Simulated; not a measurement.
ErAg: single-point calculation

- system: ErAg (Pm-3m, 2 atoms in the cell)
- method: DFT, PBE, PAW with the program's default frozen-core files, scalar-relativistic, no spin polarisation

The structure derives from an entry of the Crystallography Open Database. Its volume is 1.18 times that of the source entry. It belongs to a series of runs on one base structure; here: volume scaled by 1.18, no spin polarisation, PAW files.

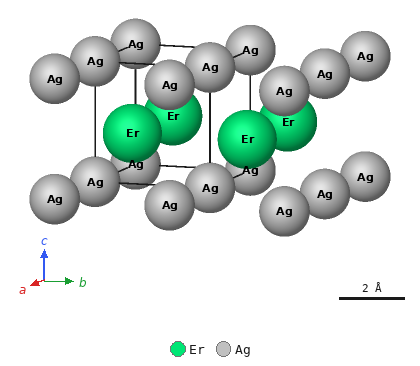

*The structure (spheres-only view of the cell of the calculation, repeated 2 × 2 × 1, seen slightly off an axis).*

Summary:

```tsv
quantity	value
outcome	converged
space group (tolerance 0.01 Å)	Pm-3m (221)
electrons treated	41
free energy	−19677.0934 eV
Fermi energy	12.428 eV
pressure	−3.05 GPa
largest force (length of the vector)	under 0.001 eV/Å
hardware	1 thread of Arm Neoverse V2, 24 GiB of memory available, shared host
wall time	2.5 s
peak memory	0.34 GiB
```

The f shell of Er is treated without spin polarisation, U or localised f states, so volume, moduli and energies can differ much from those of the real material.

The input:
```yaml
crystal:
  lattice:
    - [3.776723732, 0.0, 0.0]
    - [0.0, 3.776723732, 0.0]
    - [0.0, 0.0, 3.776723732]
  atoms:
    - { symbol: Er, position: [0.5, 0.5, 0.5] }
    - { symbol: Ag, position: [0.0, 0.0, 0.0] }
kpoints:
  mp_grid: { grid: [9, 9, 9] }
scf:
  occupations: { method: fermi_dirac, width: 0.05 }
hamiltonian:
  xc: pbe
  pseudopotentials: { kind: paw }
output:
  forces: true
  stress: true
  eigenvalues: true
```

Launch command:
```bash
dft run input.yaml --threads 1 --pin off --max-ram 3072MiB --backend cpu --events-out ev --progress --plain --runs-dir out
```

What the program printed:
```
Engine: dft, aarch64-unknown-linux-gnu
Pseudopotentials: kind: paw
Pseudopotential: Er, paw, valence charge 22, recommended cutoff 420 eV (normal), Er.paw
Pseudopotential: Ag, paw, valence charge 19, recommended cutoff 420 eV (normal), Ag.paw
Functional definition: PBE
  parameter kappa = 0.804
  parameter beta = 0.06672455060314922
  exchange = pbe_x(kappa = kappa, mu = beta*pi^2/3)
  correlation = pbe_c(beta = beta)
Crystal: 2 atoms, lattice volume = 53.870 Å³
Basis set: ecut = 420 eV, 1021 PW (Γ), exchange–correlation on 54×54×54 points (8 copies of the dense FFT grid, shifted against one another)
Bands: 25, of which v1, the nominal top of the filled ones, is band 21 counted from 1 (20 counted from 0)
Symmetry: 48 space group operations
Space group: Pm-3m (ITA 221), of the structure as read, at distance tolerance 3.8e-5 Å
k-points: 35 of 729
Non-local potential: Er, projectors of the file, l = 0: 3, l = 1: 2, l = 2: 2, l = 3: 3
Non-local potential: Ag, projectors of the file, l = 0: 3, l = 1: 2, l = 2: 2, l = 3: 1
PAW form: soft (Blöchl's): semilocal exchange-correlation on the pseudo side does not see the compensation charge
PAW one-centre angular grid: Er, 590 points (default); XC on 64 Gauss nodes
PAW one-centre angular grid: Ag, 590 points (default); XC on 64 Gauss nodes
Initial density: superposition of atomic densities (neutral atoms: chi_scale 0, normalization atom), corrected by the library's trained network
Initial wavefunctions: pseudopotential atomic-orbital guess
Functional: x = pbe(κ = 0.804, μ = 0.2195149727645171), c = pbe(β = 0.06672455060314922)
SCF iter   1: F=—  HF=-19677.103325 eV  |F-HF|=—  |Δ(HF+E_count)|=         —  Δρ=1.51e-2  dr2=1.16e-1  ethr=1.77e-3  ⟨swp⟩=5.0  Hψ=3920  notcnv=0
preconditioner: auto → Kerker (q_TF=auto, 2.607 Å⁻¹)  [metal: Δε(μ)=0.022 eV  Ē_g=7.920 eV  σ=0.050 eV  W_gap=0.11  n_scr=18 (ndim 8)  ℏωp=28.2 eV  f_vac=0.000  D(μ)=28.46/eV (n_scr^D=846)]
SCF iter   2: F=—  HF=-19677.095854 eV  |F-HF|=—  |Δ(HF+E_count)|=   7.47e-3  Δρ=7.62e-3  dr2=2.98e-2  ethr=2.83e-4  ⟨swp⟩=1.4  Hψ=1220  notcnv=0
SCF iter   3: F=—  HF=-19677.094054 eV  |F-HF|=—  |Δ(HF+E_count)|=   1.80e-3  Δρ=1.98e-3  dr2=4.60e-4  ethr=7.28e-5  ⟨swp⟩=1.3  Hψ=886  notcnv=0
SCF iter   4: F=—  HF=-19677.093402 eV  |F-HF|=—  |Δ(HF+E_count)|=   6.52e-4  Δρ=6.20e-4  dr2=4.46e-5  ethr=1.12e-6  ⟨swp⟩=2.0  Hψ=1507  notcnv=0
SCF iter   5: F=—  HF=-19677.093386 eV  |F-HF|=—  |Δ(HF+E_count)|=   1.63e-5  Δρ=3.41e-4  dr2=3.69e-5  ethr=1.09e-7  ⟨swp⟩=2.0  Hψ=1280  notcnv=0
SCF iter   6: F=—  HF=-19677.093407 eV  |F-HF|=—  |Δ(HF+E_count)|=   2.11e-5  Δρ=1.14e-4  dr2=6.29e-6  ethr=9.01e-8  ⟨swp⟩=2.9  Hψ=1381  notcnv=0
SCF iter   7: F=—  HF=-19677.093407 eV  |F-HF|=—  |Δ(HF+E_count)|=   1.56e-7  Δρ=2.32e-5  dr2=2.64e-7  ethr=1.53e-8  ⟨swp⟩=2.2  Hψ=1437  notcnv=0
SCF iter   8: F=-19677.093408 eV  HF=-19677.093408 eV  |F-HF|=7.29e-8  |Δ(HF+E_count)|=   6.26e-7  Δρ=7.99e-6  dr2=4.09e-8  ethr=2.44e-10  ⟨swp⟩=7.1  Hψ=4625  notcnv=0
SCF 1 converged in 8 iterations: F = -19677.093408 eV  dr2 = 4.09e-8
  greatest PAW one-centre occupation: 1.001 electrons in one spin orbital (limit 2), on the Ag atom at site 1 (counted from 0), in its partial waves of l = 0
```

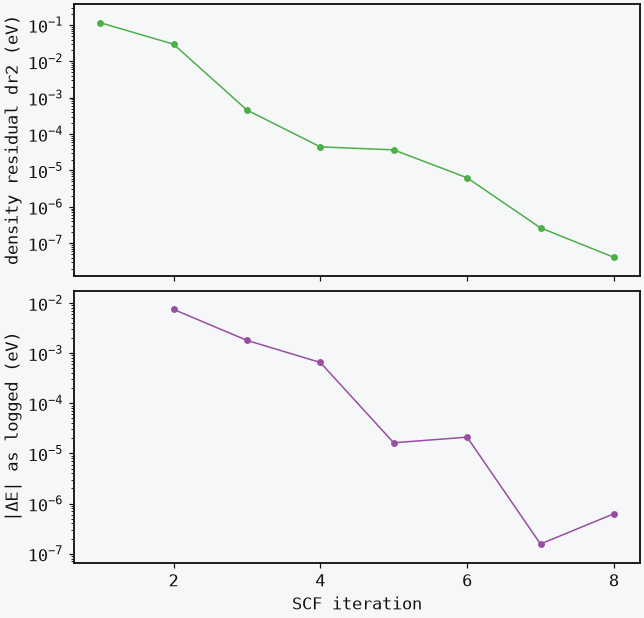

*Convergence of the self-consistent field: density residual dr2 and size of the energy change against the SCF iteration.*

The residual falls at every step.

```
SCF converged after 8 iterations
Free energy (F): -19677.093408 eV
Harris-Foulkes:  -19677.093408 eV  (|F-HF|=7.29e-8)
Internal energy: -19676.844678 eV  (E = F + TS)
E sigma→0 (E₀):  -19676.969043 eV
Entropy (-TS):   -0.248730 eV (-124.365 meV/atom)
Fermi energy:    12.427662 eV
--- Per-component energies (eV) ---
  E_band       = -293.603684
  E_kinetic    = 896.662453
  E_local      = -7218.192728  (includes V_loc(G=0)·N_el)
  E_nonlocal   = 773.239864
  E_hartree    = 3138.985977
  E_xc         = -376.085162
  E_vxc        = -457.655379  (∫ρ·V_xc dr)
  E_paw        = -11042.844645  (= ΣΔE_a)
  E_vpaw       = -565.643401  (= ΣTr[D̂ρ^β])
  E_aug_tail   = 0.000316  (compensation charges beyond the density's cutoff)
  E_ewald      = -5848.610753
  E_smearing   = -0.248730  (= −TS)
  E_closure    = -0.000000  (closes the sum)
  Σ components = -19677.093408   (vs F -19677.093408, Δ=0.00e0)
--- Forces (eV/Å), atoms counted from 1 ---
  atom   1  Er     0.00000000    -0.00000000     0.00000000
  atom   2  Ag     0.00000000    -0.00000000    -0.00000000
  max |Σ_I F_I| component: 5.73e-29 eV/Å
--- Stress (GPa, compression-positive) ---
       -3.050733      -0.000000       0.000000
       -0.000000      -3.050733       0.000000
        0.000000       0.000000      -3.050733
  P = ⅓ Tr σ = -3.0507 GPa (-30.507 kbar)
--- Band table (eV; the first three rows and the last of 35) ---
  k-point 0: bands = ["-79.7174", "-43.1766", "-43.1766", "-43.1766", "-35.7446", "-10.0703", "-10.0703", "-10.0703", "6.6321", "7.5153", "7.5153", "8.0803", "8.0803", "8.0803", "12.3078", "12.3078", "12.3078", "12.3121", "12.3121", "12.3121", "12.3394", "14.0926", "14.0926", "18.0655", "18.0655"]
  k-point 1: bands = ["-79.7174", "-43.1769", "-43.1766", "-43.1766", "-35.7438", "-10.0943", "-10.0686", "-10.0686", "6.8052", "7.5338", "7.5688", "8.0665", "8.0665", "8.0855", "12.2958", "12.3125", "12.3139", "12.3139", "12.3168", "12.3168", "12.3416", "13.9876", "14.0796", "17.0307", "17.0307"]
  k-point 2: bands = ["-79.7174", "-43.1777", "-43.1766", "-43.1766", "-35.7418", "-10.1544", "-10.0641", "-10.0641", "7.2843", "7.5814", "7.7334", "8.0323", "8.0323", "8.0987", "12.2600", "12.3134", "12.3248", "12.3248", "12.3347", "12.3347", "12.3471", "13.3713", "14.0451", "16.1414", "16.1414"]
  k-point 34: bands = ["-79.7172", "-43.1786", "-43.1786", "-43.1786", "-35.7261", "-10.2177", "-10.2176", "-10.2176", "7.7348", "7.7646", "7.7646", "8.3720", "8.3720", "11.5751", "12.0770", "12.0770", "12.2211", "12.3059", "12.3061", "12.3061", "12.3658", "12.3989", "12.3989", "15.0621", "17.5518"]
```
